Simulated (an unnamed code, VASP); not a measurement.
## Cross-check of Zn (Zinc) between VASP and the unnamed code

Aim: how closely do two programs agree when they are given the same cell, functional and k mesh? The cell comes out of the VASP series on this material, whose earlier steps may have relaxed, scaled or displaced it; both programs get it as it stands.

Main program and level: unnamed code; plane waves, with VASP 6.6.1 beside it; band structure at r2SCAN.

## 1. The structure

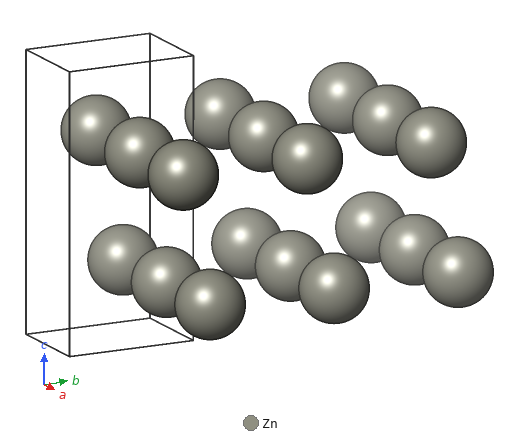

The starting structure, seen slightly off an axis (zinc grey). 3×3×1 cells are drawn.

## 2. VASP: band structure, r2SCAN

The same path points are solved in both programs, so levels can be compared one by one.

Lines of VASP's logs that name or quote its potential files are left out.

File INCAR:

```
SYSTEM = Zn
PREC = Accurate
ENCUT = 400
EDIFF = 1E-06
NELM = 100
ISMEAR = 1
SIGMA = 0.2
LREAL = .FALSE.
ALGO = Normal
METAGGA = R2SCAN
LASPH = .TRUE.
NBANDS = 24
LORBIT = 11
LWAVE = .FALSE.
LCHARG = .FALSE.
KPAR = 2
```

File POSCAR:

```
Zn
1.0
    2.6987796564      0.0000000000      0.0000000000
   -1.3493898282      2.3372117416      0.0000000000
    0.0000000000      0.0000000000      4.4621225119
Zn
2
Direct
    0.3333333333      0.6666666667      0.2500000000
    0.6666666667      0.3333333333      0.7500000000
```

File KPOINTS:

```
Automatic mesh
0
Gamma
8 8 5
0 0 0
```

File KPOINTS_OPT:

```
Line mode
16
Line-mode
Reciprocal
  0.00000000   0.00000000   0.00000000 GAMMA
  0.50000000   0.00000000   0.00000000 M

  0.50000000   0.00000000   0.00000000 M
  0.33333333   0.33333333   0.00000000 K

  0.33333333   0.33333333   0.00000000 K
  0.00000000   0.00000000   0.00000000 GAMMA

  0.00000000   0.00000000   0.00000000 GAMMA
  0.00000000   0.00000000   0.50000000 A

  0.00000000   0.00000000   0.50000000 A
  0.50000000   0.00000000   0.50000000 L

  0.50000000   0.00000000   0.50000000 L
  0.33333333   0.33333333   0.50000000 H

  0.33333333   0.33333333   0.50000000 H
  0.00000000   0.00000000   0.50000000 A

  0.50000000   0.00000000   0.50000000 L
  0.50000000   0.00000000   0.00000000 M

  0.33333333   0.33333333   0.00000000 K
  0.33333333   0.33333333   0.50000000 H
```

Potentials, in the order of the species: Zn (PBE family, release 64).

Command:

```
> mpirun -np 2 vasp_std
```

Numbers of over 12 decimals in the logs are rounded to 6 here.

Output:

```text
[banner, memory and clock lines left out]
running    2 mpi-ranks, on    1 nodes
 distrk:  each k-point on    1 cores,    2 groups
 distr:  one band on    1 cores,    1 groups

 POSCAR found type information on POSCAR Zn
 POSCAR found :  1 types and       2 ions
|                                                                             |
|               ----> ADVICE to this user running VASP <----                  |
|                                                                             |
|     You enforced a specific xc type in the INCAR file but a different       |
|     [... a line on the potential file left out ...]
|     I HOPE YOU KNOW WHAT YOU ARE DOING!                                     |
|                                                                             |

 LDA part: xc-table for (None), standard interpolation
 POSCAR, INCAR and KPOINTS ok, starting setup
 FFT: planning ... GRIDC
 FFT: planning ... GRID_SOFT
 FFT: planning ... GRID
 WAVECAR not read
 entering main loop
       N       E                     dE             d eps       ncg     rms          rms(c)
DAV:   1     0.102350820234E+03    0.10235E+03   -0.98069E+03  1576   0.141E+03
DAV:   2    -0.129498082364E+02   -0.11530E+03   -0.10783E+03  1512   0.262E+02
DAV:   3    -0.207813022907E+02   -0.78315E+01   -0.78077E+01  1680   0.685E+01
DAV:   4    -0.208247383881E+02   -0.43436E-01   -0.43433E-01  1632   0.550E+00
DAV:   5    -0.208247866230E+02   -0.48235E-04   -0.48235E-04  1648   0.165E-01    0.477E+00
DAV:   6    -0.178211665676E+02    0.30036E+01   -0.14356E+00  1704   0.231E+01    0.445E+00
DAV:   7    -0.178052717729E+02    0.15895E-01   -0.86356E-02  1736   0.552E+00    0.254E+00
DAV:   8    -0.178233865579E+02   -0.18115E-01   -0.37215E-02  1632   0.251E+00    0.398E-01
DAV:   9    -0.178216934522E+02    0.16931E-02   -0.13887E-02  1576   0.235E+00    0.171E-01
DAV:  10    -0.178214234896E+02    0.26996E-03   -0.73631E-04  1608   0.376E-01    0.888E-02
DAV:  11    -0.178211910364E+02    0.23245E-03   -0.59801E-04  1808   0.468E-01    0.179E-02
DAV:  12    -0.178212007831E+02   -0.97467E-05   -0.23733E-05  1512   0.501E-02    0.114E-02
DAV:  13    -0.178212006382E+02    0.14498E-06   -0.11520E-06  1504   0.116E-02
   1 F= -.17821201E+02 E0= -.17821184E+02  d E =-.493308E-04
 Start KPOINTS_OPT (optional k-point list driver)
k-point batch [1-30\144]
       N       E                     dE             ncg
DAV:   1     0.986508209032E+03   -0.20536E+05     1536
DAV:   2    -0.251873744468E+04   -0.35052E+04     1512
DAV:   3    -0.276333881234E+04   -0.24460E+03     1672
DAV:   4    -0.276487818345E+04   -0.15394E+01     1664
DAV:   5    -0.276487997808E+04   -0.17946E-02     1704
DAV:   6    -0.276487998212E+04   -0.40433E-05     1384
DAV:   7    -0.276487998222E+04   -0.94138E-07     1240
[...]
k-point batch [121-144\144]
       N       E                     dE             ncg
DAV:   1     0.699393568774E+04   -0.23841E+05     1264
DAV:   2     0.430715909006E+04   -0.26868E+04     1232
DAV:   3     0.412082453890E+04   -0.18633E+03     1272
DAV:   4     0.411972110509E+04   -0.11034E+01     1376
DAV:   5     0.411971983990E+04   -0.12652E-02     1304
DAV:   6     0.411971983723E+04   -0.26746E-05     1104
DAV:   7     0.411971983716E+04   -0.71817E-07      880
```

Hardware: 2 MPI ranks of Intel Xeon 6975P-C (Granite Rapids), shared host.

Parts of OUTCAR (step 2):

```text
ion  position               nearest neighbor table
   1  0.333  0.667  0.250-   2 2.72   2 2.72   2 2.72   2 2.72   2 2.72   2 2.72
   2  0.667  0.333  0.750-   1 2.72   1 2.72   1 2.72   1 2.72   1 2.72   1 2.72

  LATTYP: Found a hexagonal cell.
 ALAT       =     2.6987796564
 C/A-ratio  =     1.6533852630

 Subroutine GETGRP returns: Found 24 space group operations
 (whereof 12 operations were pure point group operations)

The static configuration has the point symmetry D_3d.
 The point group associated with its full space group is D_6h.

 Found     30 irreducible k-points:

   k-points           NKPTS =     30   k-points in BZ     NKDIM =     30   number of bands    NBANDS=     24

   dimension x,y,z NGX =    18 NGY =   18 NGZ =   30
   dimension x,y,z NGXF=    36 NGYF=   36 NGZF=   60

   ENCUT  =  400.0 eV  29.40 Ry    5.42 a.u.   4.40  4.40  7.28*2*pi/ulx,y,z

   NELECT =      24.0000    total number of electrons

 k-points in reciprocal lattice and weights: Automatic mesh
   0.00000000  0.00000000  0.00000000       0.003
   0.12500000 -0.00000000  0.00000000       0.019
   0.25000000 -0.00000000  0.00000000       0.019
   0.37500000 -0.00000000  0.00000000       0.019
   0.50000000 -0.00000000  0.00000000       0.009
   0.12500000  0.12500000  0.00000000       0.019
   0.25000000  0.12500000  0.00000000       0.038
   0.37500000  0.12500000  0.00000000       0.038
   0.25000000  0.25000000  0.00000000       0.019
[...]
0.25000000  0.25000000  0.40000000       0.038
   0.37500000  0.25000000  0.40000000       0.038

 average (electrostatic) potential at core
       1 -42.0233       2 -42.0233

 E-fermi :   3.8638

 k-point     1 :       0.0000    0.0000    0.0000
  band No.  band energies     occupation
    ...
      9      -4.3319      2.00000
     10      -3.9284      2.00000
     11      -3.9283      2.00000
     12      -0.0106      2.00000
     13       2.0952      2.00000
     14      20.5117      0.00000
     15      20.5121      0.00000
     16      22.3909      0.00000
     17      22.3912      0.00000
     18      22.4577      0.00000
    ...

 k-point     2 :       0.1250   -0.0000    0.0000
  band No.  band energies     occupation
    ...
      9      -4.3836      2.00000
     10      -4.1493      2.00000
     11      -3.9111      2.00000
     12       0.7348      2.00000
     13       2.3627      2.00000
     14      15.4376      0.00000
     15      17.9115      0.00000
     16      20.1690      0.00000
     17      23.0705      0.00000
     18      23.1063      0.00000
    ...

 k-point     3 :       0.2500   -0.0000    0.0000
  band No.  band energies     occupation
    ...
      9      -4.2195      2.00000
     10      -4.1726      2.00000
     11      -3.8846      2.00000
     12       2.5868      2.00000
     13       3.2724      2.00024
     14       9.7023      0.00000
     15      15.3216      0.00000
     16      17.4920      0.00000
     17      17.6847      0.00000
     18      18.7528      0.00000
    ...

  Total       -0.1578594     -0.1578594     -0.1454442      0.0000000      0.0000000      0.0000000
  in kB       -8.9861588     -8.9861588     -8.2794213      0.0000000      0.0000000      0.0000000
  external PRESSURE =      -8.7505796 kB  Pullay stress =       0.0000000 kB

  energy-cutoff  :      400.00
  volume of cell :       28.15
      direct lattice vectors                 reciprocal lattice vectors
     2.698779656  0.000000000  0.000000000     0.370537846  0.213930125  0.000000000
    -1.349389828  2.337211742  0.000000000     0.000000000  0.427860250  0.000000000
     0.000000000  0.000000000  4.462122512     0.000000000  0.000000000  0.224108593

 POSITION                                       TOTAL-FORCE (eV/Angst)
 -----------------------------------------------------------------------------------
     -0.00000      1.55814      1.11553        -0.000000      0.000000      0.000000
      1.34939      0.77907      3.34659         0.000000     -0.000000      0.000000
 -----------------------------------------------------------------------------------
    total drift:                               -0.000000      0.000000      0.000000

  FREE ENERGIE OF THE ION-ELECTRON SYSTEM (eV)
  ---------------------------------------------------
  free  energy   TOTEN  =       -17.8212006382 eV

  energy  without entropy=      -17.8211513073  energy(sigma->0) =      -17.82118419

 total charge
# of ion       s       p       d       tot
------------------------------------------
    1        0.582   0.504   9.736  10.822
    2        0.582   0.504   9.736  10.822
--------------------------------------------------
tot          1.164   1.009  19.471  21.644

[... 3 further parts left out ...]
```

The run ends at a pressure of -0.88 GPa.

## 3. The unnamed code: band structure, r2SCAN

The unnamed code runs on its default PAW (the set named soft_2) files.

The same cell, functional, mesh and smearing now go to the unnamed code, which takes its cutoff from its data sets.

File input.yaml:

```yaml
crystal:
  lattice:
    - [2.6987796564, 0.0, 0.0]
    - [-1.3493898282, 2.3372117416, 0.0]
    - [0.0, 0.0, 4.4621225119]
  atoms:
    - { symbol: Zn, position: [0.3333333333, 0.6666666667, 0.25] }
    - { symbol: Zn, position: [0.6666666667, 0.3333333333, 0.75] }
hamiltonian:
  xc: r2scan
  pseudopotentials: { kind: paw }
kpoints:
  mp_grid: { grid: [8, 8, 5] }
  band_path:
    path:
      - [0.0, 0.0, 0.0]
      - [0.13333, 0.0, 0.0]
      - [0.3, 0.0, 0.0]
      - [0.46667, 0.0, 0.0]
      - [0.46667, 0.06667, 0.0]
      - [0.41111, 0.17778, 0.0]
      - [0.35556, 0.28889, 0.0]
      - [0.28889, 0.28889, 0.0]
      - [0.17778, 0.17778, 0.0]
      - [0.06667, 0.06667, 0.0]
      - [0.0, 0.0, 0.03333]
      - [0.0, 0.0, 0.2]
      - [0.0, 0.0, 0.36667]
      - [0.0, 0.0, 0.5]
      - [0.16667, 0.0, 0.5]
      - [0.3, 0.0, 0.5]
      - [0.46667, 0.0, 0.5]
      - [0.46667, 0.06667, 0.5]
      - [0.41111, 0.17778, 0.5]
      - [0.35556, 0.28889, 0.5]
      - [0.28889, 0.28889, 0.5]
      - [0.17778, 0.17778, 0.5]
      - [0.06667, 0.06667, 0.5]
      - [0.5, 0.0, 0.46667]
      - [0.5, 0.0, 0.3]
      - [0.5, 0.0, 0.13333]
      - [0.33333, 0.33333, 0.0]
      - [0.33333, 0.33333, 0.16667]
      - [0.33333, 0.33333, 0.33333]
      - [0.33333, 0.33333, 0.5]
    npoints: 1
scf:
  occupations: { method: methfessel_paxton, width: 0.2 }
  n_extra_bands: 7
output:
  forces: true
  stress: true
  eigenvalues: true
```

Command:

```
> dft run input.yaml --threads 2 --pin off --max-ram 4608MiB --backend cpu --events-out ev --progress --plain --runs-dir out
```

Output:

```text
scf.n_extra_bands = 7 over 12 filled bands (N_el = 24.0): the run solves 19 bands
Engine: dft, aarch64-unknown-linux-gnu
Pseudopotentials: kind: paw
Pseudopotential: Zn, paw, valence charge 12, recommended cutoff 500 eV (meta_gga), Zn.paw
Functional definition: r2SCAN
  parameter k0 = 0.174
  parameter k1 = 0.065
  parameter a1 = 4.9479
  exchange = r2scan_x(k0 = k0, k1 = k1, a1 = a1)
  correlation = r2scan_c
Crystal: 2 atoms, lattice volume = 28.145 Å³
Basis set: ecut = 500 eV, 701 PW (Γ), exchange–correlation on 80×80×144 points (64 copies of the dense FFT grid, shifted against one another)
Bands: 19, of which v1, the nominal top of the filled ones, is band 12 counted from 1 (11 counted from 0)
Symmetry: 24 space group operations
Space group: P63/mmc (ITA 194), of the structure as read, at distance tolerance 3.0e-5 Å
k-points: 30 of 320
Non-local potential: Zn, projectors of the file, l = 0: 2, l = 1: 2, l = 2: 3, l = 3: 1
PAW form: soft (Blöchl's): semilocal exchange-correlation on the pseudo side does not see the compensation charge
PAW frozen core: Zn, regenerated for the run's functional (the file was generated under x = pbe(κ = 0.804, μ = 0.219515), c = pbe(β = 0.066725))
PAW one-centre angular grid: Zn, 590 points (default); XC on 261 of its mesh's 2673 points in the sphere
Initial density: superposition of atomic densities (neutral atoms: chi_scale 0, normalization atom), corrected by the library's trained network
Initial wavefunctions: pseudopotential atomic-orbital guess
Functional: x = r2scan, c = r2scan; τ floored in thin density (d = 2e-4 eV/Å³)
SCF iter   1: F=—  HF=-6651.385128 eV  |F-HF|=—  |Δ(HF+E_count)|=         —  Δρ=2.38e-2  dr2=7.79e-2  dr2_τ=2.50e-3  ethr=1.77e-3  ⟨swp⟩=5.0  Hψ=2935  notcnv=0  defer=4
preconditioner: auto → none  [metal: Δε(μ)=0.098 eV  Ē_g=17.695 eV  σ=0.200 eV  W_gap=0.39  n_scr=2 (ndim 8)  ℏωp=34.3 eV  f_vac=0.000  D(μ)=0.24/eV (n_scr^D=0)  sad-step TF]
SCF iter   2: F=—  HF=-6651.371532 eV  |F-HF|=—  |Δ(HF+E_count)|=   1.36e-2  S|Δr|=    0.00e0  Δρ=1.40e-3  dr2=2.84e-4  dr2_τ=3.48e-4  ethr=3.25e-4  ⟨swp⟩=2.0  Hψ=1316  notcnv=0  defer=52
SCF iter   3: F=—  HF=-6651.368370 eV  |F-HF|=—  |Δ(HF+E_count)|=   3.16e-3  S|Δr|=    0.00e0  Δρ=2.85e-3  dr2=1.17e-3  dr2_τ=2.65e-6  ethr=1.18e-6  ⟨swp⟩=3.2  Hψ=1163  notcnv=0  defer=52
SCF iter   4: F=—  HF=-6651.367920 eV  |F-HF|=—  |Δ(HF+E_count)|=   4.50e-4  S|Δr|=    0.00e0  Δρ=2.31e-4  dr2=5.89e-6  dr2_τ=1.27e-7  ethr=1.18e-6  ⟨swp⟩=2.0  Hψ=879  notcnv=0  defer=52
SCF iter   5: F=—  HF=-6651.367937 eV  |F-HF|=—  |Δ(HF+E_count)|=   1.69e-5  S|Δr|=    0.00e0  Δρ=4.79e-5  dr2=3.38e-7  dr2_τ=3.44e-9  ethr=2.45e-8  ⟨swp⟩=2.1  Hψ=890  notcnv=0  defer=52
SCF iter   6: F=-6651.367938 eV  HF=-6651.367938 eV  |F-HF|=4.35e-9  |Δ(HF+E_count)|=   9.13e-7  S|Δr|=    0.00e0  Δρ=1.94e-5  dr2=4.85e-8  dr2_τ=1.81e-10  ethr=4.17e-10  ⟨swp⟩=10.2  Hψ=3271  notcnv=0
SCF 1 converged in 6 iterations: F = -6651.367938 eV  dr2 = 4.85e-8
  greatest PAW one-centre occupation: 0.979 electrons in one spin orbital (limit 2), on the Zn atom at site 1 (counted from 0), in its partial waves of l = 2
NSCF: frozen V_eff on 30 k-points
SCF converged after 6 iterations
Stability not checked: this state was not tested for a lower state beside it, because cold or Methfessel-Paxton smearing, or corrected tetrahedra, fill the levels in a way that the test cannot read (fill_not_monotonic; see scf.lower_state_search)
Free energy (F): -6651.367938 eV
Harris-Foulkes:  -6651.367938 eV  (|F-HF|=4.35e-9)
Internal energy: -6651.367922 eV  (E = F + TS)
E sigma→0 (E₀):  -6651.367934 eV
Entropy (-TS):   -0.000016 eV (-0.008 meV/atom)
Fermi energy:    12.434523 eV
--- Per-component energies (eV) ---
  E_band       = 111.961196
  E_kinetic    = 261.807531
  E_local      = -2969.506943  (includes V_loc(G=0)·N_el)
  E_nonlocal   = 1227.149024
  E_hartree    = 1251.730775
  E_xc         = -249.772559
  E_vxc        = -110.483784  (∫ρ·V_xc dr)
  E_paw        = -3691.921366  (= ΣΔE_a)
  E_vpaw       = -806.905303  (= ΣTr[D̂ρ^β])
  E_aug_tail   = -0.000164  (compensation charges beyond the density's cutoff)
  E_vtau       = 6.453271  (kinetic-family band-sum trace: ∫τ·v_τ [+ j·A + Jᵃ·Aᵃ] dr)
  E_ewald      = -2480.488982
  E_core_change = -0.365237  (= ΣΔE_core)
  E_smearing   = -0.000016  (= −TS)
  E_closure    = -0.000000  (closes the sum)
  Σ components = -6651.367938   (vs F -6651.367938, Δ=0.00e0)
--- Forces (eV/Å), atoms counted from 1 ---
  atom   1  Zn     0.00000000     0.00000000     0.00000000
  atom   2  Zn    -0.00000000    -0.00000000     0.00000000
  max |Σ_I F_I| component: 0.00e0 eV/Å
--- Stress (GPa, compression-positive) ---
        0.472538       0.000000       0.000000
        0.000000       0.472538       0.000000
        0.000000       0.000000       0.141350
  P = ⅓ Tr σ = 0.3621 GPa (3.621 kbar)
--- Band table (eV; the first three rows and the last of 30) ---
  k-point 0: bands = [... 8 lower, 4.2590, 4.6632, 4.6632, 8.5486, 10.6676, 28.9935, 28.9935, 30.6957, ... 3 higher]
  k-point 1: bands = [... 8 lower, 4.3341, 4.6471, 4.6471, 6.4685, 13.4072, 27.3692, 29.3229, 29.3229, ... 3 higher]
  k-point 2: bands = [... 8 lower, 4.4711, 4.4888, 4.5857, 4.5857, 17.5411, 22.2457, 30.2314, 30.2314, ... 3 higher]
  k-point 29: bands = [... 8 lower, 4.6621, 4.7075, 11.2907, 11.3514, 13.3743, 13.6552, 15.4700, 17.0054, ... 3 higher]
```

Elapsed: 5.6 s, on 2 threads of Arm Neoverse N1, shared host; peak memory 0.34 GiB; 7.3 s of CPU time.

In the SCF lines HF is the Harris–Foulkes energy and dr2 the Hartree energy of the density residual, in eV; the loop may stop once dr2 is under the threshold and the program's other checks hold. Hψ counts applications of the Hamiltonian.

## 4. Side by side

Known differences besides the PAW data sets themselves: VASP keeps PBE cores, the unnamed code makes them for the functional; the cutoff is 500 eV in the unnamed code and 400 eV in VASP. Total energies have different zeros and are not compared.

Both answers:

| quantity | unnamed code | VASP | difference |
| --- | --- | --- | --- |
| pressure (GPa) | 0.36 | -0.88 | +1.24 |

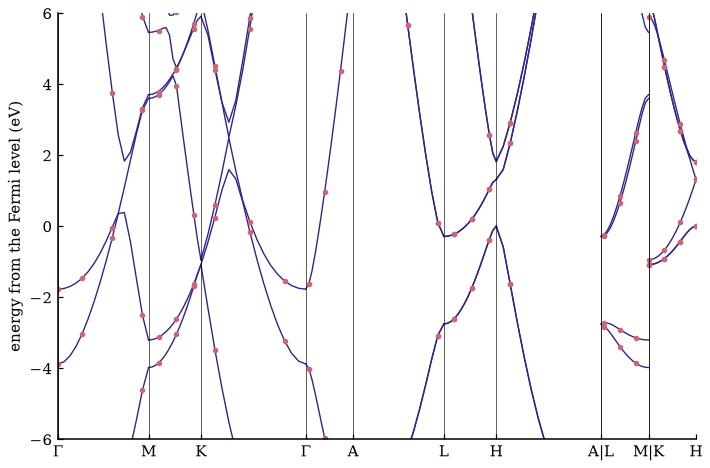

Bands from VASP (lines) and levels from the unnamed code (dots). Dots without a line are higher empty bands that the VASP plot leaves out.

Levels from 3 eV below to 2 eV above the Fermi level differ by 7 meV r.m.s. and 18 meV at most; each VASP level is matched to the nearest of the unnamed code, which flatters the figure a little.

## 5. Further runs

The difference is large enough to ask for its cause, so further runs change the set-up of one program at a time, as the table lists.

| run | difference in pressure (GPa) |
| --- | --- |
| as above | 1.2 |
| cores kept as stored, as VASP does | 1.2 |
| unnamed code's all-electron LAPW method | 1.2 |
| unnamed code's larger PAW set (cutoff 800 eV) | 1.2 |
| norm-conserving potentials (cutoff 1306 eV) | 1.2 |

Wall times of the further runs, in the table's order: the unnamed code 5.2 s, the unnamed code 19 s, the unnamed code 12 s and the unnamed code 21 s, on 2 threads of Arm Neoverse N1, shared host.

## 6. Results

- difference in pressure (band structure, r2SCAN): 1.2 GPa

The difference in pressure is 1.2 GPa (band structure, r2SCAN), beyond the 1 GPa picked in this series as the mark of a large difference. For band structure, r2SCAN: no further run halves the difference in pressure; only the unnamed code's side was varied, and the unnamed code's runs with other potentials lie closer to each other than to VASP, which for this quantity points to VASP's side; this was not tested here. The all-electron run, which needs no data set, lies 1.2 GPa from VASP and 0.010 GPa from the unnamed code's PAW result, so it sides with the unnamed code. Differences of this kind measure data sets and numerical settings, not the functional's error against experiment.

[Lines on the potential files, build, host, timing and source positions are cut from VASP's logs without a mark.]

[Logs are printed without paths, hosts, clocks, repeated set-up lines and the standing remarks that a program may print on its own settings, such as how far it seeks lower states.]

[Hosts, paths, dates, database ids (printed as entryN), source tags and the programs' standing remarks are cut or masked in the printed files.]
